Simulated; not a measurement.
# TiNCl(001) (Pmmn bulk, slab 13 Å thick): relaxation and tunnelling images

Aim: relax TiNCl(001) (Pmmn bulk, slab 13 Å thick), then simulate its STM images at several biases.

Computed with an electronic-structure code (DFT PBE+D3(BJ), scalar-relativistic, plane waves, PAW, unless a step's input says otherwise).

## Step 1: The system as given

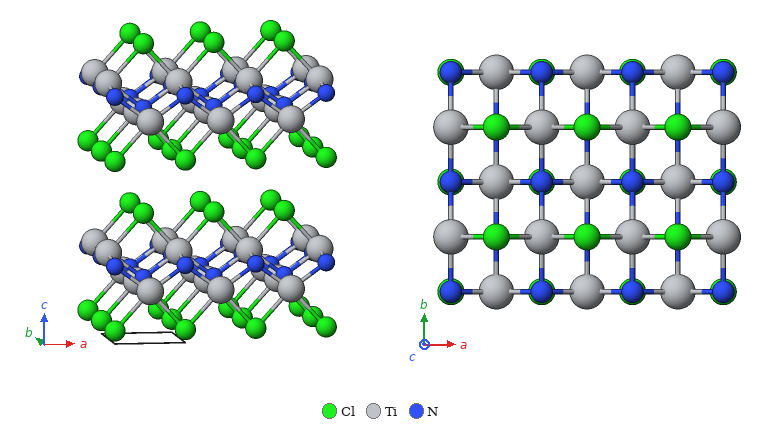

The starting structure, seen from the side (left, normal up) and from above (right) (chlorine green, titanium light grey, nitrogen blue; 3×2 surface cells, with atoms on the cell's edges repeated; the outline under the slab is one cell, and the vacuum is left out).

As a file:

```
CELL_PARAMETERS angstrom
3.25800 0.00000 0.00000
0.00000 3.93700 0.00000
0.00000 0.00000 30.95298
ATOMIC_POSITIONS crystal
Cl 0.00000 0.00000 0.29076
Ti 0.50000 0.00000 0.34874
N 0.50000 0.50000 0.36135
N 0.00000 0.00000 0.38656
Ti 0.00000 0.50000 0.39916
Cl 0.50000 0.50000 0.45714
Cl 0.00000 0.00000 0.54286
Ti 0.50000 0.00000 0.60084
N 0.50000 0.50000 0.61344
N 0.00000 0.00000 0.63865
Ti 0.00000 0.50000 0.65126
Cl 0.50000 0.50000 0.70924
```

Slab cut from the bulk at the bulk's listed lattice constants, lower half held.

## Step 2: Relaxing the atoms

input.yaml reads:

```yaml
crystal:
  lattice:
    - [3.258, 0.0, 0.0]
    - [0.0, 3.937, 0.0]
    - [0.0, 0.0, 30.9529802089]
  atoms:
    - { symbol: Cl, position: [0.0, 0.0, 0.2907636014] }
    - { symbol: Ti, position: [0.5, 0.0, 0.348744771], spin: 1.0 }
    - { symbol: "N", position: [0.5, 0.5, 0.3613493809] }
    - { symbol: "N", position: [0.0, 0.0, 0.3865585808] }
    - { symbol: Ti, position: [0.0, 0.5, 0.3991631807], spin: 1.0 }
    - { symbol: Cl, position: [0.5, 0.5, 0.4571443503] }
    - { symbol: Cl, position: [0.0, 0.0, 0.5428556497] }
    - { symbol: Ti, position: [0.5, 0.0, 0.6008368193], spin: 1.0 }
    - { symbol: "N", position: [0.5, 0.5, 0.6134414192] }
    - { symbol: "N", position: [0.0, 0.0, 0.6386506191] }
    - { symbol: Ti, position: [0.0, 0.5, 0.651255229], spin: 1.0 }
    - { symbol: Cl, position: [0.5, 0.5, 0.7092363986] }
basis:
  ecutwfc: 420.0
  fft_grid_basis: typed
kpoints:
  mp_grid: { grid: [8, 7, 1] }
hamiltonian:
  xc: pbe
  dispersion: d3bj
  pseudopotentials: { kind: paw }
scf:
  occupations: { method: gaussian, width: 0.05 }
output:
  forces: true
  eigenvalues: true
  populations: true
efield:
  axis: 3
  dipole_correction: true
  ramp_width: 0.04
magnetization:
  spin_polarized: true
relax:
  adjacent_minimum: "off"
  f_tol: 0.04
  max_steps: 40
  constraints: [{ sites: [0, 1, 2, 3, 4, 5] }]
```

On the command line:

```
$ dft run input.yaml --threads 2 --pin off --max-ram 4423MiB --backend cpu --events-out ev --progress --plain --runs-dir out
```

Output:

```text
Warning: RAYON_NUM_THREADS=2 ignored (pool sized by the plan → 2); use --threads N
Engine: dft, aarch64-unknown-linux-gnu
Pseudopotentials: kind: paw
Pseudopotential: Cl, paw, valence charge 7, recommended cutoff 420 eV (normal), Cl.paw
Pseudopotential: Ti, paw, valence charge 12, recommended cutoff 420 eV (normal), Ti.paw
Pseudopotential: N, paw, valence charge 5, recommended cutoff 420 eV (normal), N.paw
Functional definition: PBE
  parameter kappa = 0.804
  parameter beta = 0.06672455060314922
  exchange = pbe_x(kappa = kappa, mu = beta*pi^2/3)
  correlation = pbe_c(beta = beta)
Crystal: 12 atoms, lattice volume = 397.026 Å³
Basis set: ecut = 420 eV, 7861 PW (Γ), exchange–correlation on 48×54×432 points (8 copies of the dense FFT grid, shifted against one another)
Bands: 62, of which v1, the nominal top of the filled ones, is band 48 counted from 1 (47 counted from 0)
Symmetry: 4 space group operations
k-points: 20 of 56
Non-local potential: Cl, projectors of the file, l = 0: 2, l = 1: 2, l = 2: 2
Non-local potential: Ti, projectors of the file, l = 0: 3, l = 1: 2, l = 2: 3, l = 3: 1
Non-local potential: N, projectors of the file, l = 0: 2, l = 1: 2, l = 2: 1
PAW form: soft (Blöchl's): semilocal exchange-correlation on the pseudo side does not see the compensation charge
PAW one-centre angular grid: Cl, 110 points (default); XC on 64 Gauss nodes
PAW one-centre angular grid: Ti, 590 points (default); XC on 64 Gauss nodes
PAW one-centre angular grid: N, 110 points (default); XC on 64 Gauss nodes
Initial density: superposition of atomic densities (neutral atoms: chi_scale 0, normalization atom)
Starting moments: Σ|m| = 4 μB on 4 of 12 sites
Initial wavefunctions: pseudopotential atomic-orbital guess
Functional: x = pbe(κ = 0.804, μ = 0.2195149727645171), c = pbe(β = 0.06672455060314922)
SCF iter   1: F=—  HF=-15889.203121 eV  |F-HF|=—  |Δ(HF+E_count)|=         —  Δρ=6.42e-2 (↑6.42e-2 ↓5.11e-2)  dr2=6.37e1  dr2_m=1.44e0  M=0.000 μB ∫|m|=1.344 μB  β_m=0.30  ethr=3.10e-3  p=0.000 e·Å  D=7.68e-14 V/Å  ΔV_dip=-0.00 eV  dr2_dipole=2.22e-8  V_vac-E_F(+/−)=8.95/8.95 eV  ⟨swp⟩=8.1  Hψ=11114  notcnv=0
Mixer restart at iter 1: flushing history
efield: sawtooth ramp at fractional position 0.9800 (placed from the atoms, in the widest stretch of the axis that holds none; the zero of the levels goes with the place), width 0.0400; the density the first Hamiltonian is built on has a dipole p = 0.000 e·Å; the dipole correction subtracts the counter field D = 7.68e-14 V/Å, which shifts the + side's vacuum level by -0.00 eV against the − side's; the planar-averaged density in the ramp window peaks in size at 3.8e-6 e/Å³
preconditioner: auto → Resta (q_TF=auto, 2.153 Å⁻¹)  ε∞=3.4  [insulator: Δε(μ)=0.932 eV  Ē_g=9.632 eV  σ=0.050 eV  W_gap=1.00  n_scr=68 (ndim 8)  ℏωp=14.9 eV  f_vac=0.498  D(μ)=0.00/eV (n_scr^D=0)  ε∞_Penn≈3.4  vacuum switching on, ρ_ref=6.7e-3 e/Å³]
spin=Collinear: Resta preconditioning applied to the charge; magnetization (m = ρ↑ − ρ↓) channel mixes plain (no charge-response kernel on spin).
SCF iter   2: F=—  HF=-15874.266972 eV  |F-HF|=—  |Δ(HF+E_count)|=    1.49e1  Δρ=2.39e-2 (↑2.39e-2 ↓1.80e-2)  dr2=5.44e0  dr2_m=7.16e-1  M=0.000 μB ∫|m|=1.211 μB  β_m=0.30  ethr=3.10e-3  p=0.000 e·Å  D=6.76e-6 V/Å  ΔV_dip=-0.00 eV  dr2_dipole=4.16e-8  V_vac-E_F(+/−)=7.72/7.72 eV  ⟨swp⟩=3.9  Hψ=6458  notcnv=0  defer=280  κ⁻¹=1.0e0(r=1)
SCF iter   3: F=—  HF=-15872.778611 eV  |F-HF|=—  |Δ(HF+E_count)|=    1.49e0  Δρ=1.49e-2 (↑1.25e-2 ↓1.49e-2)  dr2=1.05e0  dr2_m=2.89e-1  M=0.000 μB ∫|m|=1.008 μB  β_m=0.30  ethr=3.10e-3  p=-0.000 e·Å  D=-1.91e-5 V/Å  ΔV_dip=0.00 eV  dr2_dipole=4.74e-9  V_vac-E_F(+/−)=6.78/6.78 eV  ⟨swp⟩=2.8  Hψ=4432  notcnv=0  defer=240  κ⁻¹=7.3e-3(r=2)
SCF iter   4: F=—  HF=-15874.105240 eV  |F-HF|=—  |Δ(HF+E_count)|=    1.33e0  Δρ=6.66e-3 (↑6.66e-3 ↓4.62e-3)  dr2=3.89e-1  dr2_m=6.78e-2  M=0.000 μB ∫|m|=0.651 μB  β_m=0.30  ethr=1.09e-3  p=0.000 e·Å  D=2.62e-6 V/Å  ΔV_dip=-0.00 eV  dr2_dipole=1.06e-10  V_vac-E_F(+/−)=6.57/6.57 eV  ⟨swp⟩=2.5  Hψ=4099  notcnv=0  defer=240
density mixer auto → msr1: gapped (density of states about μ 0.06 of a free-electron gas's, 68 screened modes)
SCF iter   5: F=—  HF=-15874.204716 eV  |F-HF|=—  |Δ(HF+E_count)|=   9.95e-2  Δρ=3.61e-3 (↑1.22e-3 ↓3.61e-3)  dr2=8.22e-2  dr2_m=1.05e-2  M=0.000 μB ∫|m|=0.327 μB  β_m=0.53  ethr=4.06e-4  p=0.000 e·Å  D=6.49e-6 V/Å  ΔV_dip=-0.00 eV  dr2_dipole=1.04e-10  V_vac-E_F(+/−)=6.02/6.02 eV  ⟨swp⟩=2.9  Hψ=4066  notcnv=0  defer=234
SCF iter   6: F=—  HF=-15874.207245 eV  |F-HF|=—  |Δ(HF+E_count)|=         —  Δρ=1.76e-3 (↑1.76e-3 ↓6.40e-4)  dr2=1.38e-2  dr2_m=3.70e-3  M=0.000 μB ∫|m|=0.131 μB  β_m=0.53  ethr=8.56e-5  p=0.000 e·Å  D=1.70e-6 V/Å  ΔV_dip=-0.00 eV  dr2_dipole=5.89e-12  V_vac-E_F(+/−)=6.08/6.08 eV  ⟨swp⟩=2.3  Hψ=4223  notcnv=0  defer=244
SCF iter   7: F=—  HF=-15874.209713 eV  |F-HF|=—  |Δ(HF+E_count)|=   2.47e-3  Δρ=9.55e-4 (↑9.55e-4 ↓2.69e-4)  dr2=4.62e-3  dr2_m=8.56e-4  M=0.000 μB ∫|m|=0.066 μB  β_m=0.74  ethr=1.43e-5  p=0.000 e·Å  D=8.81e-7 V/Å  ΔV_dip=-0.00 eV  dr2_dipole=1.34e-9  V_vac-E_F(+/−)=6.04/6.04 eV  ⟨swp⟩=2.2  Hψ=3716  notcnv=0  defer=244
SCF iter   8: F=—  HF=-15874.212302 eV  |F-HF|=—  |Δ(HF+E_count)|=   2.59e-3  Δρ=2.34e-4 (↑2.34e-4 ↓8.44e-5)  dr2=3.02e-4  dr2_m=6.25e-5  M=0.000 μB ∫|m|=0.016 μB  β_m=0.86  ethr=4.81e-6  p=0.000 e·Å  D=1.80e-5 V/Å  ΔV_dip=-0.00 eV  dr2_dipole=3.47e-8  V_vac-E_F(+/−)=6.02/6.02 eV  ⟨swp⟩=2.2  Hψ=3828  notcnv=0  defer=244
SCF iter   9: F=—  HF=-15874.212442 eV  |F-HF|=—  |Δ(HF+E_count)|=   1.40e-4  Δρ=6.28e-5 (↑6.17e-5 ↓6.28e-5)  dr2=1.15e-4  dr2_m=8.50e-7  M=0.000 μB ∫|m|=0.002 μB  β_m=0.66  ethr=3.15e-7  p=-0.000 e·Å  D=-4.30e-5 V/Å  ΔV_dip=0.00 eV  dr2_dipole=2.70e-7  V_vac-E_F(+/−)=6.01/6.01 eV  ⟨swp⟩=2.8  Hψ=4569  notcnv=0  defer=244
iter 10 did not close the SCF: its close was put off for a magnetic moment that had not settled (scf_convergence_deferred on its scf_iter line)
SCF iter  10: F=-15874.212425 eV  HF=-15874.212429 eV  |F-HF|=4.50e-6  |Δ(HF+E_count)|=   1.28e-5  Δρ=2.18e-5 (↑1.94e-5 ↓2.18e-5)  dr2=6.89e-6  dr2_m=1.03e-7  M=0.000 μB ∫|m|=0.001 μB  β_m=0.72  ethr=4.17e-8  p=0.000 e·Å  D=9.54e-6 V/Å  ΔV_dip=-0.00 eV  dr2_dipole=1.21e-8  V_vac-E_F(+/−)=6.02/6.02 eV  ⟨swp⟩=12.1  Hψ=13290  notcnv=0
SCF iter  11: F=-15874.212429 eV  HF=-15874.212429 eV  |F-HF|=5.52e-7  |Δ(HF+E_count)|=   6.07e-8  Δρ=6.93e-6 (↑6.93e-6 ↓6.11e-6)  dr2=8.69e-7  dr2_m=6.86e-9  M=0.000 μB ∫|m|=0.000 μB  ethr=7.18e-9  p=-0.000 e·Å  D=-2.21e-6 V/Å  ΔV_dip=0.00 eV  dr2_dipole=7.01e-10  V_vac-E_F(+/−)=6.02/6.02 eV  ⟨swp⟩=2.5  Hψ=7182  notcnv=0
WARN: the starting moments were not kept: the SCF closed with an absolute magnetisation of 1.9e-4 μB, where they sum to 4 μB in size (4 sites). That is at most 0.1 of that sum. Measured as dr2_m measures the in/out step, that magnetisation stands 2.8e-9 eV from none, at or under the dr2_threshold of 4.0e-5 eV: it is no larger than a step whose dr2_m would equal this threshold. The system may hold no moment; this SCF shows only that its start led to no more than that. To try another start: raise the starting moments (crystal.atoms[].spin, magnetization.per_species, magnetization.initial_magnetization, or on a non-collinear deck that types none of these the spinor_matrix: blocks that start its atoms; where the total moment is fixed, keep their sum and leave initial_magnetization as it is; typed ones take the place of any that the run laid by itself, positive ones on a crystal's lanthanoids without a Hubbard term where scf.initial_density.shell_occupations: [] is typed) or, if the notice of its spin-set hold's release reads "site moments contracting" or "site moments show no strong build", lengthen the hold (scf.mixing.spin_hold: { on: { confirm: 4 } }). Each may lead to a state that holds a moment. A second SCF, from the converged charge density, with the starting moments and any scf.initial_density.shell_occupations laid on it anew, would have followed, and was not run: the deck does not ask for one (magnetization.retry_lost_moments is false, the default). To let it run, set magnetization.retry_lost_moments: true and run the deck again, where that key's refused combinations let it; where memory then withholds it, that run's warning says so.
SCF 1 converged in 11 iterations: F = -15874.212429 eV  dr2 = 8.69e-7
relax step   1: F+E_penalty+E_count = -15874.21242859 eV  Δ(F+E_penalty+E_count) = +0.000e0 eV  max|allowed force component| = 5.774e-1 eV/Å  Δτ_max = 0.0000 Å  (11 SCF iters, dr2 threshold 4.00e-5 eV, accepted)
[... 19 lines left out ...]
relax step   2: F+E_penalty+E_count = -15874.22875812 eV  Δ(F+E_penalty+E_count) = -1.633e-2 eV  max|allowed force component| = 1.056e-1 eV/Å  Δτ_max = 0.0678 Å  (8 SCF iters, dr2 threshold 2.08e-5 eV, accepted)
[... 15 lines left out ...]
relax step   3: F+E_penalty+E_count = -15874.22989464 eV  Δ(F+E_penalty+E_count) = -1.137e-3 eV  max|allowed force component| = 2.439e-2 eV/Å  Δτ_max = 0.0146 Å  (9 SCF iters, accepted)
SCF converged after 9 iterations
Stability not checked: this state was not tested for a lower state beside it, because the mixer in use, unlike msr1, does not test its closes by its own steps (another_mixer; see scf.mixing.algorithm and scf.lower_state_search)
Magnetization: 0.0000 μB (48.0000 up, 48.0000 down)
Absolute magnetization: 0.0000 μB (∫|ρ↑−ρ↓|, with the PAW one-centre terms)
Spin contamination: 0.0000 ħ² per cell (⟨S²⟩ above its minimum at these occupations)
Per-site moments (μB) at R_I (Å): [(-1.8002323084733531e-10, 0.9997959488275512), (1.4480673511610684e-10, 0.8274296002593368), (-1.2641381397094221e-9, 0.827429525756606), (-1.6520450126527153e-9, 0.8274296002593368), (2.752010765956711e-9, 0.827429525756606), (-6.9299348451675585e-9, 0.9997959488275523), (-7.95028916572223e-8, 1.0104048178884726), (4.891233448668015e-7, 0.8232262208769608), (-7.694693588705359e-7, 0.8233486955761955), (-5.500171870543923e-7, 0.8232262208769608), (5.424641089570954e-7, 0.8233486955761955), (-1.1759356896849269e-7, 1.0124340176452684)]
Free energy (F): -15874.229895 eV
Harris-Foulkes:  -15874.229895 eV  (|F-HF|=5.21e-8)
Internal energy: -15874.229895 eV  (E = F + TS)
E sigma→0 (E₀):  -15874.229895 eV
Fermi energy:    0.446815 eV
Dipole field:    D = -0.000680 V/Å  (p = -0.001491 e·Å, saw-weighted, corrected)
Work function:   Φ+ = 6.1280 eV   Φ− = 6.1069 eV
Levels:          The Fermi level and band energies are counted from a zero that moves with the ramp; work functions are not
--- Per-component energies (eV) ---
  E_band       = -1625.644382
  E_kinetic    = 2259.485390
  E_local      = -104080.470030  (includes V_loc(G=0)·N_el)
  E_nonlocal   = 314.010575
  E_hartree    = 50952.157575
  E_xc         = -1063.774496
  E_vxc        = -1288.044993  (∫ρ·V_xc dr)
  E_paw        = -7328.496606  (= ΣΔE_a)
  E_vpaw       = -734.942261  (= ΣTr[D̂ρ^β])
  E_aug_tail   = 0.001369  (compensation charges beyond the density's cutoff)
  E_efield     = 0.000001  (sawtooth field / dipole correction)
  E_vefield    = -0.001553  (∫n·V_field dr)
  E_ewald      = 43075.853536
  E_disp       = -2.997209  (pairwise vdW)
  E_smearing   = -0.000000  (= −TS)
  E_closure    = 0.000000  (closes the sum)
  Σ components = -15874.229895   (vs F -15874.229895, Δ=0.00e0)
--- Forces (eV/Å), atoms counted from 1 ---
  atom   1  Cl     0.00000000     0.00000000    -0.40171647
  atom   2  Ti     0.00000000     0.00000000     0.57797036
  atom   3  N      0.00000000     0.00000000     0.06171089
  atom   4  N      0.00000000     0.00000000    -0.04839066
  atom   5  Ti     0.00000000     0.00000000    -0.52317569
  atom   6  Cl     0.00000000     0.00000000     0.33601508
  atom   7  Cl     0.00000000     0.00000000    -0.00445191
  atom   8  Ti     0.00000000     0.00000000    -0.01576130
  atom   9  N      0.00000000     0.00000000     0.02438627
  atom  10  N      0.00000000     0.00000000    -0.02173153
  atom  11  Ti     0.00000000     0.00000000     0.01516961
  atom  12  Cl     0.00000000     0.00000000    -0.00013579
  max |Σ_I F_I| component: 1.11e-4 eV/Å
--- Band table (eV; the first three rows and the last of 40) ---
  k-point 0 ↑: bands = ["-57.2272", "-57.1542", "-57.0951", "-57.0266", "-33.5837", "-33.5660", "-33.4578", "-33.4408", "-33.4338", "-33.4200", "-33.3122", "-33.3090", "-33.3087", "-33.2878", "-33.1810", "-33.1652", "-15.2401", "-15.1536", "-14.8455", "-14.7136", "-14.0747", "-13.9429", "-13.2009", "-13.0009", "-5.0160", "-4.8402", "-4.3268", "-4.1757", "-4.0052", "-3.9130", "-3.7674", "-3.7457", "-2.8678", "-2.8232", "-2.5040", "-2.5039", "-2.2840", "-2.2717", "-2.2319", "-2.1122", "-2.0970", "-1.7650", "-1.7185", "-1.6646", "-0.8341", "-0.6992", "0.0732", "0.2290", "0.6646", "0.8430", "1.8556", "1.9040", "2.1595", "2.3578", "2.3961", "2.4232", "2.4303", "2.5143", "2.9980", "3.1738", "4.4832", "4.5954"]
[... 3 lines left out ...]
--- Relaxed structure (3 steps of the walk, 3 accepted, 0 SCFs on fresh bases) ---
  F+E_penalty+E_count = -15874.22989464 eV   max|allowed force component| = 2.439e-2 eV/Å
  atoms:
    - { symbol: Cl, position: [0.0, 0.0, 0.29076360139999996] }
    - { symbol: Ti, position: [0.5, 0.0, 0.34874477099999995] }
    - { symbol: N, position: [0.5, 0.49999999999999994, 0.36134938089999996] }
    - { symbol: N, position: [0.0, 0.0, 0.38655858079999994] }
    - { symbol: Ti, position: [0.0, 0.49999999999999994, 0.39916318069999995] }
    - { symbol: Cl, position: [0.5, 0.49999999999999994, 0.4571443503] }
    - { symbol: Cl, position: [0.0, 0.0, 0.5406371875180048] }
    - { symbol: Ti, position: [0.5, 0.0, 0.5997356685945747] }
    - { symbol: N, position: [0.5, 0.49999999999999994, 0.6119567984120057] }
    - { symbol: N, position: [0.0, 0.0, 0.6369824690969006] }
    - { symbol: Ti, position: [0.0, 0.49999999999999994, 0.6492202008713277] }
    - { symbol: Cl, position: [0.5, 0.49999999999999994, 0.7085313226092197] }
--- Löwdin populations: 12 sites ---
  site symbol       q [e]    m [muB]
     0     Cl      7.2750     0.0000
     1     Ti     10.9243     0.0000
     2      N      5.7131    -0.0000
     3      N      5.7135    -0.0000
     4     Ti     10.9273     0.0000
     5     Cl      7.2721    -0.0000
     6     Cl      7.2789    -0.0000
     7     Ti     10.9256     0.0000
     8      N      5.7091    -0.0000
     9      N      5.7084    -0.0000
    10     Ti     10.9213     0.0000
    11     Cl      7.2829    -0.0000
  spilling = 0.003630 (of n_electrons = 96.000000)
```

It took 6.9 min on 2 threads of Arm Neoverse N1, shared host; peak memory 1.1 GiB.

Step by step:

```csv
step,E - E(step 1) (eV/cell),largest force component (eV/Å)
1,0.0000,0.5774
2,-0.0163,0.1056
3,-0.0175,0.0244
```

Step 1 is the start.

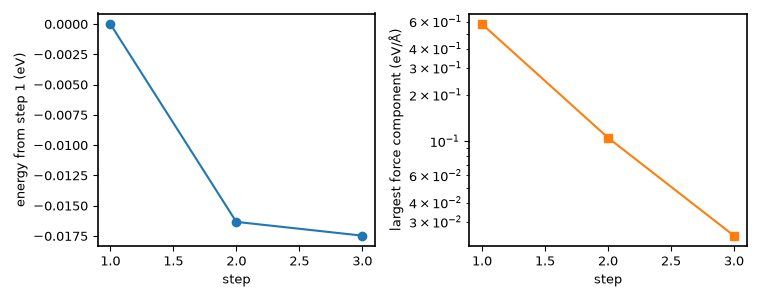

Energy and largest force along the relaxation.

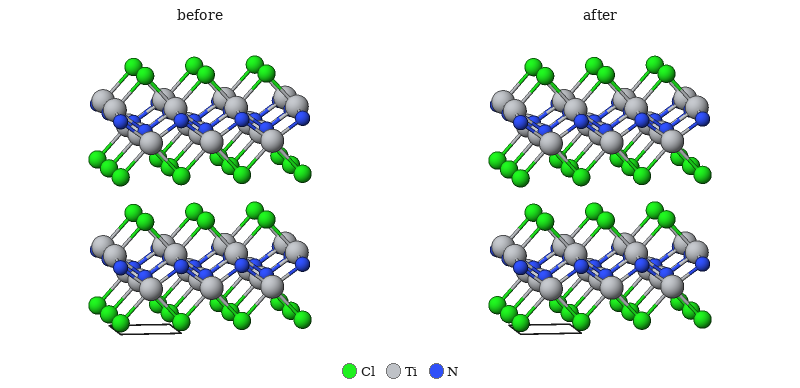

Before and after, at one scale. The change is too small to see at this scale.

The cell repeats along c, and a dipole correction in the vacuum removes the field between the copies.

Atoms 1, 2, 3, 4, 5, 6 (counted from 1; the input counts from 0) are held at their places.

Read from this run: gap on the mesh 0.44 eV (a mesh can miss band crossings, so it may be none).

[end of part 1 of 2]
